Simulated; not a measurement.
## Molecular dynamics of GeNH4O (part 1 of 2)

- system: GeNH4O, multiplicity 2, SMILES [NH2][GeH2][O]
- method: UKS PBE/6-31G*

The geometry comes from this level: PBE0-D4/def2-TZVP. Figures and captions count atoms from 1; the log counts them from 0 in places.

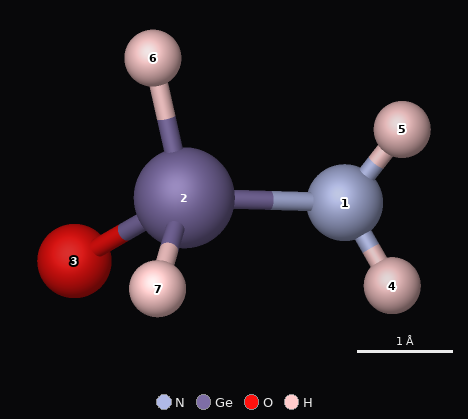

The structure as given in the input (ball-and-stick view, seen at a tilt; atoms are numbered from 1 in the order of the input). Sticks mark near contacts. Bond lengths as drawn: Ge–H 1.53 to 1.54 Å, Ge–N 1.82 Å, Ge–O 1.79 Å and H–N 1.01 Å.

**Input file**
```yaml
crystal:
  periodic: [false, false, false]
  atoms:
    - {symbol: N, position_ang: [-1.013648, 0.100460, -0.532571]}
    - {symbol: Ge, position_ang: [0.553295, -0.089484, 0.368294]}
    - {symbol: O, position_ang: [0.814994, -1.813202, 0.787913]}
    - {symbol: H, position_ang: [-1.028202, -0.118748, -1.516112]}
    - {symbol: H, position_ang: [-1.548727, 0.933066, -0.342326]}
    - {symbol: H, position_ang: [0.450672, 0.755316, 1.645402]}
    - {symbol: H, position_ang: [1.832816, 0.164590, -0.456302]}
basis:
  gaussian: {orbitals: "6-31G*"}
magnetization: {spin_polarized: true, initial_magnetization: 1}
hamiltonian: {xc: {name: PBE}}
md: {timestep: 1 fs, n_steps: 50, ensemble: nvt_nose_hoover, temperature: 1500, initial_velocities: maxwell_boltzmann, seed: 938}
```

Run on 4 threads of Arm Neoverse V1, 23 GiB of memory available, shared host.

Launched with:
```bash
dft run in.yaml --threads 4 --pin off --events-out ev --progress --plain --max-ram 10444MiB
```

**The program's output**
```
Functional definition: PBE
  name "PBE"
  cite "Perdew, Burke & Ernzerhof, Phys. Rev. Lett. 77, 3865 (1996) doi:10.1103/PhysRevLett.77.3865"
  parent pbe
  parameter kappa = 0.804
  parameter beta = 0.06672455060314922
  exchange = pbe_x(kappa = kappa, mu = beta*pi^2/3)
  correlation = pbe_c(beta = beta)
858 factors; their error is unknown
mean field evaluation 1: about -60084.8275 eV, gradient 5.8e1 eV
mean field evaluation 2: about -59944.0053 eV, gradient 1.6e2 eV
mean field evaluation 4: about -60091.6828 eV, gradient 3.8e1 eV
mean field evaluation 8: about -60098.1596 eV, gradient 4.1e-1 eV
mean field evaluation 16: about -60098.1376 eV, gradient 4.3e-3 eV
mean field evaluation 32: about -60098.0597 eV, gradient 3.5e-1 eV
mean field -60098.13760289 eV, -2208.5658209256 hartree, gradient 1.0e-5 eV, S^2 0.752932; 6 other end points of the search recorded, 0 dependent functions left out
the calculation of the forces begins
reference -60098.13764040 eV, -2208.5658223038 hartree; 26, 25 occupied and 47, 48 virtual orbitals, 858 factors
md step     0: t =     0.00 fs  T =  1500.0 K  F+E_penalty+E_count = -60098.13760289 eV  E_kin = 0.969450 eV  conserved = -60097.16815290 eV  (126 SCF iters)
these checks for a lower state are left out or cut short: starts, cluster_reference, orbital_swaps, neighbouring_geometries, increment
858 factors; their error is unknown
mean field -60098.12119671 eV, -2208.5652180093 hartree, gradient 8.1e-6 eV, S^2 0.753028; 0 other end points of the search recorded, 0 dependent functions left out
the calculation of the forces begins
reference -60098.12123400 eV, -2208.5652193799 hartree; 26, 25 occupied and 47, 48 virtual orbitals, 858 factors
md step     1: t =     1.00 fs  T =  1474.5 K  F+E_penalty+E_count = -60098.12119671 eV  E_kin = 0.952974 eV  conserved = -60097.16822283 eV  (46 SCF iters)
[... from here on the SCF iterations and repeated set-up lines of each step are left out, up to the last step ...]
md step     2: t =     2.00 fs  T =  1293.7 K  F+E_penalty+E_count = -60097.99814316 eV  E_kin = 0.836112 eV  conserved = -60097.16203684 eV  (47 SCF iters)
md step     3: t =     3.00 fs  T =  1090.4 K  F+E_penalty+E_count = -60097.86164269 eV  E_kin = 0.704698 eV  conserved = -60097.15697603 eV  (45 SCF iters)
md step     4: t =     4.00 fs  T =   984.2 K  F+E_penalty+E_count = -60097.79197472 eV  E_kin = 0.636095 eV  conserved = -60097.15596929 eV  (50 SCF iters)
md step     5: t =     5.00 fs  T =  1000.7 K  F+E_penalty+E_count = -60097.80532141 eV  E_kin = 0.646722 eV  conserved = -60097.15878835 eV  (49 SCF iters)
md step     6: t =     6.00 fs  T =  1072.9 K  F+E_penalty+E_count = -60097.85594572 eV  E_kin = 0.693408 eV  conserved = -60097.16287401 eV  (59 SCF iters)
md step     7: t =     7.00 fs  T =  1108.7 K  F+E_penalty+E_count = -60097.87924079 eV  E_kin = 0.716578 eV  conserved = -60097.16319462 eV  (59 SCF iters)
md step     8: t =     8.00 fs  T =  1093.0 K  F+E_penalty+E_count = -60097.86481275 eV  E_kin = 0.706421 eV  conserved = -60097.15915950 eV  (61 SCF iters)
md step     9: t =     9.00 fs  T =  1083.3 K  F+E_penalty+E_count = -60097.85912415 eV  E_kin = 0.700162 eV  conserved = -60097.16000033 eV  (59 SCF iters)
md step    10: t =    10.00 fs  T =  1063.1 K  F+E_penalty+E_count = -60097.85123138 eV  E_kin = 0.687058 eV  conserved = -60097.16551767 eV  (63 SCF iters)
md step    11: t =    11.00 fs  T =   943.6 K  F+E_penalty+E_count = -60097.77396642 eV  E_kin = 0.609861 eV  conserved = -60097.16577454 eV  (62 SCF iters)
md step    12: t =    12.00 fs  T =   729.5 K  F+E_penalty+E_count = -60097.62955492 eV  E_kin = 0.471466 eV  conserved = -60097.16006934 eV  (59 SCF iters)
md step    13: t =    13.00 fs  T =   547.3 K  F+E_penalty+E_count = -60097.50577993 eV  E_kin = 0.353748 eV  conserved = -60097.15429104 eV  (58 SCF iters)
md step    14: t =    14.00 fs  T =   525.5 K  F+E_penalty+E_count = -60097.49080639 eV  E_kin = 0.339609 eV  conserved = -60097.15373632 eV  (58 SCF iters)
md step    15: t =    15.00 fs  T =   677.4 K  F+E_penalty+E_count = -60097.59362938 eV  E_kin = 0.437815 eV  conserved = -60097.15871809 eV  (60 SCF iters)
md step    16: t =    16.00 fs  T =   891.5 K  F+E_penalty+E_count = -60097.73790436 eV  E_kin = 0.576194 eV  conserved = -60097.16514505 eV  (47 SCF iters)
md step    17: t =    17.00 fs  T =  1022.6 K  F+E_penalty+E_count = -60097.82437425 eV  E_kin = 0.660904 eV  conserved = -60097.16760444 eV  (46 SCF iters)
md step    18: t =    18.00 fs  T =  1023.2 K  F+E_penalty+E_count = -60097.81835447 eV  E_kin = 0.661275 eV  conserved = -60097.16200413 eV  (44 SCF iters)
md step    19: t =    19.00 fs  T =  1003.0 K  F+E_penalty+E_count = -60097.79928599 eV  E_kin = 0.648267 eV  conserved = -60097.15677049 eV  (45 SCF iters)
md step    20: t =    20.00 fs  T =  1051.0 K  F+E_penalty+E_count = -60097.83482999 eV  E_kin = 0.679257 eV  conserved = -60097.16220859 eV  (45 SCF iters)
md step    21: t =    21.00 fs  T =  1079.3 K  F+E_penalty+E_count = -60097.85570308 eV  E_kin = 0.697559 eV  conserved = -60097.16573889 eV  (41 SCF iters)
md step    22: t =    22.00 fs  T =  1017.0 K  F+E_penalty+E_count = -60097.81052364 eV  E_kin = 0.657267 eV  conserved = -60097.16183624 eV  (44 SCF iters)
md step    23: t =    23.00 fs  T =   937.1 K  F+E_penalty+E_count = -60097.75322018 eV  E_kin = 0.605665 eV  conserved = -60097.15709516 eV  (44 SCF iters)
md step    24: t =    24.00 fs  T =   946.0 K  F+E_penalty+E_count = -60097.75675273 eV  E_kin = 0.611368 eV  conserved = -60097.15589793 eV  (45 SCF iters)
md step    25: t =    25.00 fs  T =  1071.2 K  F+E_penalty+E_count = -60097.84002871 eV  E_kin = 0.692304 eV  conserved = -60097.15933038 eV  (43 SCF iters)
md step    26: t =    26.00 fs  T =  1230.6 K  F+E_penalty+E_count = -60097.94826830 eV  E_kin = 0.795321 eV  conserved = -60097.16584434 eV  (41 SCF iters)
md step    27: t =    27.00 fs  T =  1283.0 K  F+E_penalty+E_count = -60097.98350018 eV  E_kin = 0.829182 eV  conserved = -60097.16865924 eV  (41 SCF iters)
md step    28: t =    28.00 fs  T =  1181.7 K  F+E_penalty+E_count = -60097.90919333 eV  E_kin = 0.763728 eV  conserved = -60097.16125124 eV  (41 SCF iters)
md step    29: t =    29.00 fs  T =  1062.7 K  F+E_penalty+E_count = -60097.82537256 eV  E_kin = 0.686806 eV  conserved = -60097.15570265 eV  (40 SCF iters)
md step    30: t =    30.00 fs  T =  1031.5 K  F+E_penalty+E_count = -60097.80852383 eV  E_kin = 0.666656 eV  conserved = -60097.16030533 eV  (38 SCF iters)
md step    31: t =    31.00 fs  T =  1025.9 K  F+E_penalty+E_count = -60097.80627480 eV  E_kin = 0.663027 eV  conserved = -60097.16301049 eV  (43 SCF iters)
md step    32: t =    32.00 fs  T =   990.6 K  F+E_penalty+E_count = -60097.78057885 eV  E_kin = 0.640219 eV  conserved = -60097.16146580 eV  (39 SCF iters)
md step    33: t =    33.00 fs  T =   956.3 K  F+E_penalty+E_count = -60097.75471380 eV  E_kin = 0.618040 eV  conserved = -60097.15912332 eV  (39 SCF iters)
md step    34: t =    34.00 fs  T =   974.4 K  F+E_penalty+E_count = -60097.76439867 eV  E_kin = 0.629735 eV  conserved = -60097.15849499 eV  (39 SCF iters)
md step    35: t =    35.00 fs  T =  1051.4 K  F+E_penalty+E_count = -60097.81534142 eV  E_kin = 0.679530 eV  conserved = -60097.16114335 eV  (40 SCF iters)
md step    36: t =    36.00 fs  T =  1121.5 K  F+E_penalty+E_count = -60097.86282584 eV  E_kin = 0.724846 eV  conserved = -60097.16496933 eV  (44 SCF iters)
md step    37: t =    37.00 fs  T =  1111.3 K  F+E_penalty+E_count = -60097.85177483 eV  E_kin = 0.718207 eV  conserved = -60097.16230266 eV  (42 SCF iters)
md step    38: t =    38.00 fs  T =  1077.6 K  F+E_penalty+E_count = -60097.82076333 eV  E_kin = 0.696424 eV  conserved = -60097.15482839 eV  (45 SCF iters)
md step    39: t =    39.00 fs  T =  1137.0 K  F+E_penalty+E_count = -60097.86134862 eV  E_kin = 0.734863 eV  conserved = -60097.15879639 eV  (42 SCF iters)
md step    40: t =    40.00 fs  T =  1228.0 K  F+E_penalty+E_count = -60097.92486781 eV  E_kin = 0.793648 eV  conserved = -60097.16551926 eV  (42 SCF iters)
md step    41: t =    41.00 fs  T =  1230.8 K  F+E_penalty+E_count = -60097.92314849 eV  E_kin = 0.795456 eV  conserved = -60097.16409737 eV  (42 SCF iters)
md step    42: t =    42.00 fs  T =  1168.7 K  F+E_penalty+E_count = -60097.87690343 eV  E_kin = 0.755354 eV  conserved = -60097.16004610 eV  (45 SCF iters)
md step    43: t =    43.00 fs  T =  1134.8 K  F+E_penalty+E_count = -60097.85141043 eV  E_kin = 0.733441 eV  conserved = -60097.15851513 eV  (45 SCF iters)
md step    44: t =    44.00 fs  T =  1172.7 K  F+E_penalty+E_count = -60097.87557513 eV  E_kin = 0.757946 eV  conserved = -60097.16027093 eV  (43 SCF iters)
md step    45: t =    45.00 fs  T =  1247.9 K  F+E_penalty+E_count = -60097.92501093 eV  E_kin = 0.806513 eV  conserved = -60097.16338221 eV  (41 SCF iters)
md step    46: t =    46.00 fs  T =  1293.8 K  F+E_penalty+E_count = -60097.95234064 eV  E_kin = 0.836166 eV  conserved = -60097.16345104 eV  (40 SCF iters)
md step    47: t =    47.00 fs  T =  1308.2 K  F+E_penalty+E_count = -60097.95358209 eV  E_kin = 0.845466 eV  conserved = -60097.15787587 eV  (39 SCF iters)
md step    48: t =    48.00 fs  T =  1376.1 K  F+E_penalty+E_count = -60097.99418387 eV  E_kin = 0.889363 eV  conserved = -60097.15717572 eV  (38 SCF iters)
md step    49: t =    49.00 fs  T =  1491.7 K  F+E_penalty+E_count = -60098.07495030 eV  E_kin = 0.964085 eV  conserved = -60097.16601941 eV  (39 SCF iters)
these checks for a lower state are left out or cut short: starts, cluster_reference, orbital_swaps, neighbouring_geometries, increment
858 factors; their error is unknown
mean field -60098.08146804 eV, -2208.5637580078 hartree, gradient 1.5e-5 eV, S^2 0.753158; 0 other end points of the search recorded, 0 dependent functions left out
the calculation of the forces begins
reference -60098.08150561 eV, -2208.5637593883 hartree; 26, 25 occupied and 47, 48 virtual orbitals, 858 factors
858 factors; their error is unknown
mean field evaluation 608: about -60093.9660 eV, gradient 3.0e1 eV
mean field evaluation 640: about -60097.5833 eV, gradient 4.3e0 eV
mean field -60098.08146804 eV, -2208.5637580078 hartree, gradient 1.5e-5 eV, S^2 0.753158; 5 other end points of the search recorded, 0 dependent functions left out
the calculation of the forces begins
reference -60098.08150561 eV, -2208.5637593883 hartree; 26, 25 occupied and 47, 48 virtual orbitals, 858 factors
md step    50: t =    50.00 fs  T =  1500.4 K  F+E_penalty+E_count = -60098.08146804 eV  E_kin = 0.969692 eV  conserved = -60097.16986771 eV  (111 SCF iters)
```

Timing: the run behind this (7 atoms in its input) needed 64 s (wall time) on 4 threads of Arm Neoverse V1. The machine was shared, and the program was a development build.
